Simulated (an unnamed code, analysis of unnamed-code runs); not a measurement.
## The vacancy V_H (site 1) in BeH2 (Ibam) at charge +1

Aim: the structure, spin and electronic states of V_H (site 1) in BeH2 (Ibam) with charge +1. The model is a cell of 216 host atoms with 1 H taken out.

Calculated with the unnamed code; plane-wave PAW DFT, PBEsol; relaxation and single points of a defect supercell at fixed charge in a uniform background.

## (1) The starting structure

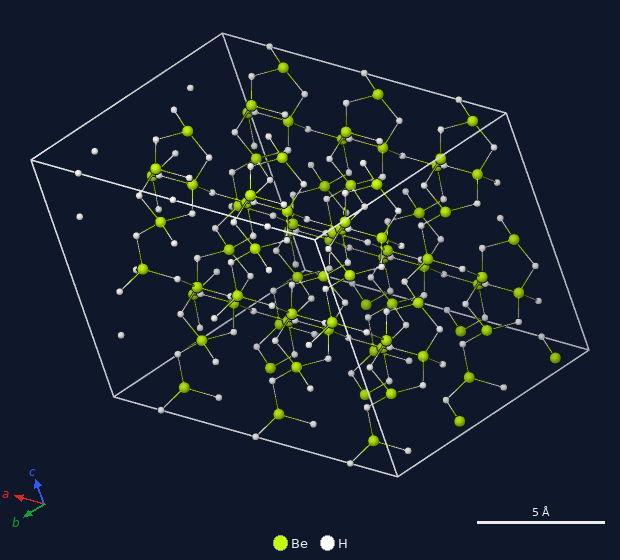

The cell as given, from a free direction (beryllium green, hydrogen white). Bonds to atoms that aren't drawn are left out. Some periodic images of atoms are drawn too.

The cell holds 215 atoms: 72 Be and 143 H. Cell: a = 11.980 Å, b = 12.225 Å, c = 12.225 Å, α = 76.1°, β = 70.9°, γ = 70.9°. It derives from BeH2 (space group Ibam). Nearest the centre at fractional (0.610, 0.532, 0.378): Be75 at 1.43 Å, Be109 at 1.44 Å, H116 at 2.13 Å, H100 at 2.32 Å, H156 at 2.33 Å, H84 at 2.38 Å, H125 at 2.41 Å, H123 at 2.48 Å. The cell carries charge +1.

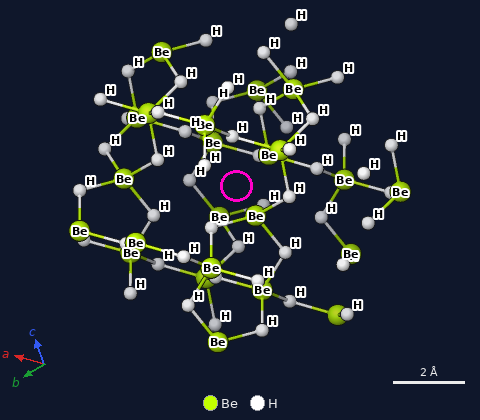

The atoms within 5 Å of the centre. A ring marks the centre wherever it is empty. Bonds to atoms that aren't drawn are left out.

Screening for the image-charge correction: ε∞ = (3.63, 3.74, 3.59), ε0 = (4.37, 5.16, 5.26), from a response run on this crystal (DFPT, PBEsol) at that run's own cell.

The cell's shortest repeat is 12.0 Å.

## (2) Relaxation, PBEsol

Each atom starts 0.03 Å or so off its site in a random direction. Forces are taken at the zone centre alone. The cell holds 1 electron fewer than the neutral one, with a uniform background that keeps it neutral on the whole.

File qp1.relax_smeared/input.yaml:

```yaml
crystal:
  lattice:
    - [3.99332615, 0.0, 0.0]
    - [1.99666308, -4.37867977, 3.76888608]
    - [1.99666308, -4.37867977, -3.76888608]
  atoms:
    - { symbol: Be, position: [0.5, 0.25, 0.75] }
    - { symbol: Be, position: [0.5, 0.75, 0.25] }
    - { symbol: Be, position: [0.78681877, 0.8319065, 0.8319065] }
    - { symbol: Be, position: [0.54936823, 0.3319065, 0.3319065] }
    - { symbol: Be, position: [0.45063177, 0.6680935, 0.6680935] }
    - { symbol: Be, position: [0.21318123, 0.1680935, 0.1680935] }
    - { symbol: H, position: [0.65108562, 0.74354603, 0.43555533] }
    - { symbol: H, position: [0.65108562, 0.43555533, 0.74354603] }
    - { symbol: H, position: [0.16981302, 0.93555533, 0.24354603] }
    - { symbol: H, position: [0.83018698, 0.75645397, 0.06444467] }
    - { symbol: H, position: [0.92138069, 0.31972914, 0.31972914] }
    - { symbol: H, position: [0.43916103, 0.81972914, 0.81972914] }
    - { symbol: H, position: [0.07861931, 0.68027086, 0.68027086] }
    - { symbol: H, position: [0.56083897, 0.18027086, 0.18027086] }
    - { symbol: H, position: [0.16981302, 0.24354603, 0.93555533] }
    - { symbol: H, position: [0.83018698, 0.06444467, 0.75645397] }
    - { symbol: H, position: [0.34891438, 0.56444467, 0.25645397] }
    - { symbol: H, position: [0.34891438, 0.25645397, 0.56444467] }
  supercell: [3, 2, 2]
  defects: [{ vacancy: 123 }]
total_charge: 1
basis:
  ecutwfc: 420
  xc_grid: 2
hamiltonian:
  xc: pbesol
kpoints:
  mp_grid: { grid: [1, 1, 1] }
scf:
  occupations: { method: fermi_dirac, width: 0.01 }
  max_iter: 100
output:
  forces: true
  charged_corrections: { epsilon: [3.63, 3.74, 3.59], static_epsilon: [4.37, 5.16, 5.26] }
relax:
  f_tol: 0.01
  max_steps: 80
  random_displacement: { amplitude: 0.03, seed: 7 }
checkpoint:
  write: "../qp1.relax_smeared.run"
  compress: false
  write_wavefunctions: true
  write_every: 100000
```

Started as:

```
dft run input.yaml --threads 4 --pin off --max-ram 7536MiB --backend cpu --events-out ev --progress --plain --runs-dir out
```

Numbers of over 12 decimals in the logs are rounded to 6 here.

Output:

```text
[... repeated set-up lines and file paths are left out, and long positions are rounded to six places ...]
Engine: dft, x86_64-unknown-linux-gnu
Pseudopotentials: kind: paw
Pseudopotential: Be, paw, valence charge 2, recommended cutoff 420 eV (normal), Be.paw
Pseudopotential: H, paw, valence charge 1, recommended cutoff 420 eV (normal), H.paw
Functional definition: PBEsol
  exchange = pbesol_x
  correlation = pbesol_c
Crystal: 215 atoms, lattice volume = 1581.620 Å³
Basis set: ecut = 420 eV, 30935 PW (Γ), exchange–correlation on 162×180×180 points (8 copies of the dense FFT grid, shifted against one another)
Bands: 358, of which v1, the nominal top of the filled ones, is band 143 counted from 1 (142 counted from 0)
Symmetry: 1 space group operations
k-points: 1
Non-local potential: Be, projectors of the file, l = 0: 2, l = 1: 2, l = 2: 1
Non-local potential: H, projectors of the file, l = 0: 2, l = 1: 1
PAW form: soft (Blöchl's): semilocal exchange-correlation on the pseudo side does not see the compensation charge
PAW frozen core: Be, regenerated for the run's functional, and the local potential with it (the file was generated under x = pbe(κ = 0.804, μ = 0.219515), c = pbe(β = 0.066725))
PAW one-centre angular grid: Be, 110 points (default); XC on 64 Gauss nodes
PAW one-centre angular grid: H, 110 points (default); XC on 64 Gauss nodes
Initial density: superposition of atomic densities (neutral atoms scaled as one to the charged cell's electrons: chi_scale 0, normalization atom), corrected by the library's trained network
Initial wavefunctions: pseudopotential atomic-orbital guess
Functional: x = pbesol(κ = 0.804, μ = 0.123457), c = pbesol(β = 0.046)
SCF iter   1: F=—  HF=-8748.520162 eV  |F-HF|=—  |Δ(HF+E_count)|=         —  Δρ=9.10e-3  dr2=1.84e0  ethr=1.77e-3  ⟨swp⟩=7.0  Hψ=1912  notcnv=0  defer=123
preconditioner: auto → Resta (q_TF=auto, 2.052 Å⁻¹)  ε∞=2.8  [insulator: Δε(μ)=2.089 eV  Ē_g=11.924 eV  σ=0.010 eV  W_gap=1.00  n_scr=228 (ndim 8)  ℏωp=15.8 eV  f_vac=0.000  D(μ)=0.00/eV (n_scr^D=0)  ε∞_Penn≈2.8]
SCF iter   2: F=—  HF=-8748.108656 eV  |F-HF|=—  |Δ(HF+E_count)|=   4.12e-1  Δρ=4.56e-3  dr2=3.65e-1  ethr=6.43e-4  ⟨swp⟩=2.0  Hψ=416  notcnv=0  defer=193
SCF iter   3: F=—  HF=-8748.037774 eV  |F-HF|=—  |Δ(HF+E_count)|=   7.09e-2  Δρ=6.83e-4  dr2=1.02e-2  ethr=1.28e-4  ⟨swp⟩=2.0  Hψ=238  notcnv=0  defer=211
SCF iter   4: F=—  HF=-8748.041865 eV  |F-HF|=—  |Δ(HF+E_count)|=   4.09e-3  Δρ=1.57e-4  dr2=4.43e-4  ethr=3.56e-6  ⟨swp⟩=4.0  Hψ=296  notcnv=0  defer=211
SCF iter   5: F=—  HF=-8748.042569 eV  |F-HF|=—  |Δ(HF+E_count)|=   7.04e-4  Δρ=2.61e-5  dr2=2.27e-5  ethr=1.55e-7  ⟨swp⟩=2.0  Hψ=502  notcnv=0  defer=211
SCF iter   6: F=-8748.042582 eV  HF=-8748.042582 eV  |F-HF|=4.51e-7  |Δ(HF+E_count)|=   1.29e-5  Δρ=6.82e-6  dr2=9.60e-7  ethr=8.74e-10  ⟨swp⟩=4.0  Hψ=749  notcnv=0
SCF 1 converged in 6 iterations: F = -8748.042582 eV  dr2 = 9.60e-7
  greatest PAW one-centre occupation: 0.379 electrons in one spin orbital (limit 2), on the Be atom at site 144 (counted from 0), in its partial waves of l = 0
relax step   1: F+E_penalty+E_count = -8748.04258244 eV  Δ(F+E_penalty+E_count) = +0.000e0 eV  max|allowed force component| = 2.143e0 eV/Å  Δτ_max = 0.0000 Å  (6 SCF iters, dr2 threshold 2.50e-6 eV, accepted)
[... the SCF cycles and remarks between the steps are left out from here to the last step ...]
relax step   2: F+E_penalty+E_count = -8749.50216441 eV  Δ(F+E_penalty+E_count) = -1.460e0 eV  max|allowed force component| = 1.221e0 eV/Å  Δτ_max = 0.1934 Å  (5 SCF iters, dr2 threshold 1.00e-4 eV, accepted)
relax step   3: F+E_penalty+E_count = -8750.24016273 eV  Δ(F+E_penalty+E_count) = -7.380e-1 eV  max|allowed force component| = 6.039e-1 eV/Å  Δτ_max = 0.1949 Å  (6 SCF iters, dr2 threshold 9.32e-5 eV, accepted)
relax step   4: F+E_penalty+E_count = -8750.52303274 eV  Δ(F+E_penalty+E_count) = -2.829e-1 eV  max|allowed force component| = 4.521e-1 eV/Å  Δτ_max = 0.2000 Å  (6 SCF iters, dr2 threshold 8.92e-5 eV, accepted)
relax step   5: F+E_penalty+E_count = -8750.71549226 eV  Δ(F+E_penalty+E_count) = -1.925e-1 eV  max|allowed force component| = 2.510e-1 eV/Å  Δτ_max = 0.1948 Å  (6 SCF iters, dr2 threshold 5.00e-5 eV, accepted)
relax step   6: F+E_penalty+E_count = -8750.78789239 eV  Δ(F+E_penalty+E_count) = -7.240e-2 eV  max|allowed force component| = 1.141e-1 eV/Å  Δτ_max = 0.2000 Å  (6 SCF iters, dr2 threshold 1.94e-5 eV, accepted)
relax step   7: F+E_penalty+E_count = -8750.81306104 eV  Δ(F+E_penalty+E_count) = -2.517e-2 eV  max|allowed force component| = 6.965e-2 eV/Å  Δτ_max = 0.0913 Å  (5 SCF iters, dr2 threshold 2.69e-6 eV, accepted)
relax step   8: F+E_penalty+E_count = -8750.82364418 eV  Δ(F+E_penalty+E_count) = -1.058e-2 eV  max|allowed force component| = 6.355e-2 eV/Å  Δτ_max = 0.1027 Å  (5 SCF iters, dr2 threshold 1.00e-6 eV, accepted)
relax step   9: F+E_penalty+E_count = -8750.82649580 eV  Δ(F+E_penalty+E_count) = -2.852e-3 eV  max|allowed force component| = 4.535e-2 eV/Å  Δτ_max = 0.0263 Å  (5 SCF iters, dr2 threshold 1.51e-6 eV, accepted)
relax step  10: F+E_penalty+E_count = -8750.82752358 eV  Δ(F+E_penalty+E_count) = -1.028e-3 eV  max|allowed force component| = 1.434e-2 eV/Å  Δτ_max = 0.0194 Å  (5 SCF iters, dr2 threshold 1.05e-6 eV, accepted)
relax step  11: F+E_penalty+E_count = -8750.82761923 eV  Δ(F+E_penalty+E_count) = -9.565e-5 eV  max|allowed force component| = 1.204e-2 eV/Å  Δτ_max = 0.0112 Å  (5 SCF iters, accepted)
SCF iter   1: F=—  HF=-8750.827609 eV  |F-HF|=—  |Δ(HF+E_count)|=         —  Δρ=1.64e-4  dr2=2.84e-4  ethr=1.07e-6  ⟨swp⟩=5.0  Hψ=995  notcnv=0  defer=14
SCF iter   2: F=—  HF=-8750.827570 eV  |F-HF|=—  |Δ(HF+E_count)|=   3.85e-5  Δρ=8.30e-5  dr2=6.91e-5  ethr=9.94e-8  ⟨swp⟩=1.0  Hψ=412  notcnv=0  defer=14
SCF iter   3: F=—  HF=-8750.827758 eV  |F-HF|=—  |Δ(HF+E_count)|=   1.88e-4  Δρ=4.87e-6  dr2=3.58e-7  ethr=2.41e-8  ⟨swp⟩=2.0  Hψ=220  notcnv=0  defer=14
SCF iter   4: F=-8750.827758 eV  HF=-8750.827758 eV  |F-HF|=1.10e-8  |Δ(HF+E_count)|=   1.65e-7  Δρ=1.16e-6  dr2=2.90e-8  ethr=3.50e-11  ⟨swp⟩=4.0  Hψ=684  notcnv=0
SCF 12 converged in 4 iterations: F = -8750.827758 eV  dr2 = 2.90e-8
relax step  12: F+E_penalty+E_count = -8750.82775789 eV  Δ(F+E_penalty+E_count) = -1.387e-4 eV  max|allowed force component| = 1.334e-3 eV/Å  Δτ_max = 0.0043 Å  (4 SCF iters, accepted)
NSCF: frozen V_eff on 1 k-points
the band table was solved once a step of the walk had ended and its energy, with any forces and stress, was formed, with the checks that follow a solve (1560 applications of the Hamiltonian). They found nothing against the state; [...]
SCF converged after 4 iterations
Free energy (F): -8750.827758 eV
Harris-Foulkes:  -8750.827758 eV  (|F-HF|=1.10e-8)
Internal energy: -8750.827758 eV  (E = F + TS)
E sigma→0 (E₀):  -8750.827758 eV
Fermi energy:    1.335982 eV
--- Per-component energies (eV) ---
  E_band       = -1001.061929
  E_kinetic    = 3383.577751
  E_local      = -3085.246899  (includes V_loc(G=0)·N_el)
  E_nonlocal   = 552.140292
  E_hartree    = 712.088377
  E_xc         = -2630.272270
  E_vxc        = -3083.451193  (∫ρ·V_xc dr)
  E_paw        = -4194.333727  (= ΣΔE_a)
  E_vpaw       = -192.073071  (= ΣTr[D̂ρ^β])
  E_aug_tail   = -0.185214  (compensation charges beyond the density's cutoff)
  E_ewald      = -3489.282324
  E_core_change = 0.686256  (= ΣΔE_core)
  E_smearing   = -0.000000  (= −TS)
  E_closure    = 0.000000  (closes the sum)
  E_deformation_potential = 9.069671  (in the stress; not in F)
  Σ components = -8750.827758   (vs F -8750.827758, Δ=0.00e0)
--- Forces (eV/Å), atoms counted from 1 ---
  atom   1  Be    -0.00014503     0.00005839    -0.00036778
  atom   2  Be     0.00003579    -0.00010316    -0.00003031
  [... 72 atoms left out ...]
  atom  75  Be     0.00000263     0.00056214     0.00032664
  [... 8 atoms left out ...]
  atom  84  H     -0.00007272    -0.00032312    -0.00003026
  [... 15 atoms left out ...]
  atom 100  H     -0.00026160    -0.00046382    -0.00028832
  [... 8 atoms left out ...]
  atom 109  Be     0.00046222    -0.00013226     0.00052675
  [... 6 atoms left out ...]
  atom 116  H     -0.00016297     0.00018484    -0.00031263
  [... 6 atoms left out ...]
  atom 123  H     -0.00004688    -0.00062961    -0.00072408
  [... 1 atom left out ...]
  atom 125  H     -0.00011957     0.00037597     0.00008335
  [... 29 atoms left out ...]
  atom 155  H      0.00021572    -0.00038135     0.00008172
  atom 156  H      0.00007015    -0.00002358    -0.00015607
  [... 40 atoms left out ...]
  atom 197  H     -0.00000307    -0.00033060    -0.00021518
  [... 18 atoms left out ...]
  max |Σ_I F_I| component: 1.47e-4 eV/Å
--- Charged-cell corrections in eV (Makov–Payne, q = +1.000 e, ε = [4.370, 5.160, 5.260]) ---
  F (periodic)     = -8750.827758  (uncorrected; the corrections below are reported, never added to it)
  E_corr1          = +0.361034  (monopole, q²α_M/2ε̄L, of the cell on which ε is isotropic)
  F Makov-Payne    = -8750.466724  (F + E_corr1; no measured alignment; for a localised charge, not one spread in a band: unchecked)
  no potential alignment in this run, which stands beside a crystal: run the host's input off dft write-host-input, and read the two finished runs by dft place-levels (neither reads a slab, a wire or a sheet, whose cell leaves a vacuum)
--- Band table (eV) ---
  k-point 0: bands = ["-8.1817", "-7.5336", "-7.4079", "-7.2720", [... 350 left out ...] "12.5202", "12.5344", "12.5889", "12.6624"]
--- Relaxed structure (12 steps of the walk, 12 accepted, 0 SCFs on fresh bases) ---
  F+E_penalty+E_count = -8750.82775789 eV   max|allowed force component| = 1.334e-3 eV/Å
  atoms:
    - { symbol: Be, position: [0.170319, 0.122247, 0.373414] }
    - { symbol: Be, position: [0.167329, 0.373633, 0.125285] }
    [... 72 atoms left out ...]
    - { symbol: Be, position: [0.596034, 0.341481, 0.422992] }
    [... 8 atoms left out ...]
    - { symbol: H, position: [0.489041, 0.423140, 0.391375] }
    [... 15 atoms left out ...]
    - { symbol: H, position: [0.610654, 0.358966, 0.527534] }
    [... 8 atoms left out ...]
    - { symbol: Be, position: [0.440822, 0.691929, 0.373141] }
    [... 6 atoms left out ...]
    - { symbol: H, position: [0.547749, 0.722066, 0.372668] }
    [... 6 atoms left out ...]
    - { symbol: H, position: [0.374658, 0.633282, 0.474240] }
    [... 1 atom left out ...]
    - { symbol: H, position: [0.451415, 0.630750, 0.283578] }
    [... 29 atoms left out ...]
    - { symbol: H, position: [0.812364, 0.408749, 0.407781] }
    - { symbol: H, position: [0.698991, 0.345296, 0.325586] }
    [... 40 atoms left out ...]
    - { symbol: H, position: [0.779911, 0.630205, 0.281986] }
    [... 18 atoms left out ...]
```

It took 96 s on 4 threads of Intel Xeon Platinum 8488C (Sapphire Rapids), shared host; peak memory 2.1 GiB; 5.7 min of CPU time.

Relaxation path:

```tsv
step	energy less that of the first step (eV)	largest force component (eV/Å)
1	0.0000	2.1431
2	-1.4596	1.2210
3	-2.1976	0.6039
4	-2.4805	0.4521
5	-2.6729	0.2510
6	-2.7453	0.1141
7	-2.7705	0.0696
8	-2.7811	0.0636
9	-2.7839	0.0454
10	-2.7849	0.0143
11	-2.7850	0.0120
12	-2.7852	0.0013
```

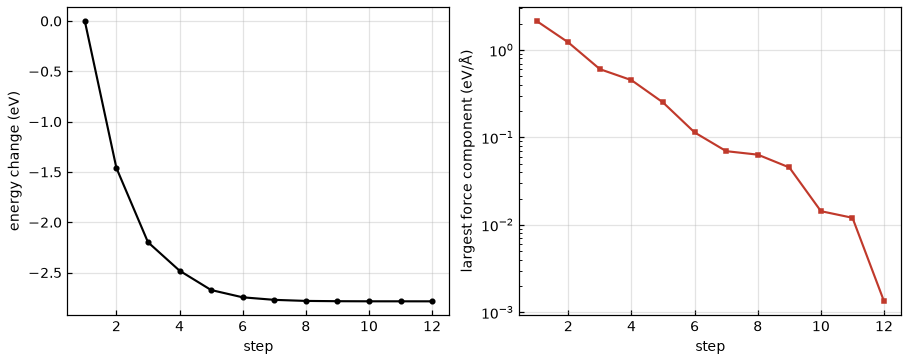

Energy and largest force along the relaxation.

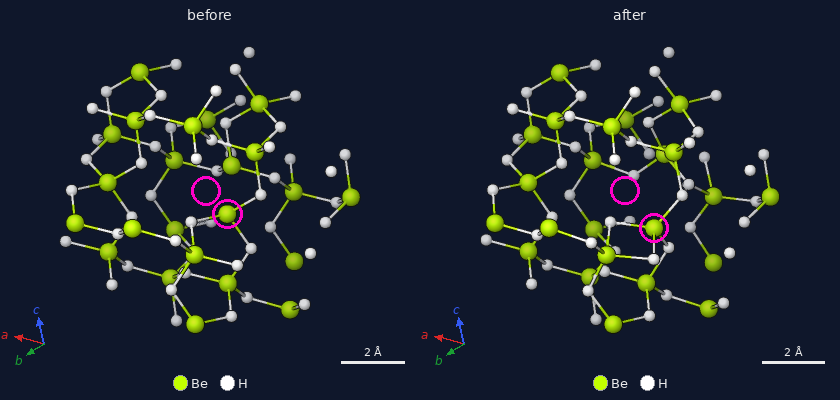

Before and after: the atoms that start within 5 Å of the centre. Be109, which moves most, is ringed if it is among them. A ring with no atom in it marks the empty centre. Bonds to atoms that aren't drawn are left out.

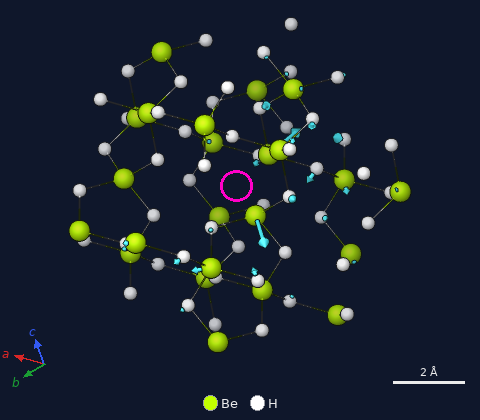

Displacements in the relaxation from the typed sites near the centre, exaggerated; the longest in the cell stands for 0.89 Å. A ring marks the centre wherever it is empty. Bonds to atoms that aren't drawn are left out.

The atoms that moved most (Å, from the sites as typed, ahead of the random displacement):

```tsv
atom	dx	dy	dz	length
Be109	-0.450	-0.571	0.518	0.893
Be75	-0.265	0.589	-0.615	0.892
H80	0.117	-0.285	0.036	0.310
H84	0.090	0.045	0.239	0.259
H100	-0.090	0.209	-0.110	0.252
Be113	0.214	-0.055	0.105	0.244
H90	0.122	-0.176	0.100	0.236
H121	0.129	0.033	-0.158	0.206
```

The largest force component ends at 0.0013 eV/Å, within the tolerance of 0.01 eV/Å. The energy fell by 2.79 eV, counted from the randomly displaced start.

Neighbours of the ideal centre at the end:

```tsv
atom	distance (Å)
H116	2.185
H84	2.217
Be75	2.313
Be109	2.316
H156	2.332
H125	2.382
H100	2.442
H155	2.491
H197	2.512
```

(Continued in part 2 of 2.)

[Logs are printed without paths, hosts, clocks, repeated set-up lines and the standing remarks that a program may print on its own settings, such as how far it seeks lower states.]

[Hosts, paths, dates, database ids (printed as entryN), source tags and the programs' standing remarks are cut or masked in the printed files.]

[A defect's name tells the site on which it was built; relaxed atoms can leave that site.]

[For some hosts the program warned that the k-mesh of the response run may be too coarse for force constants and the static dielectric constant; such warnings are not shown here.]
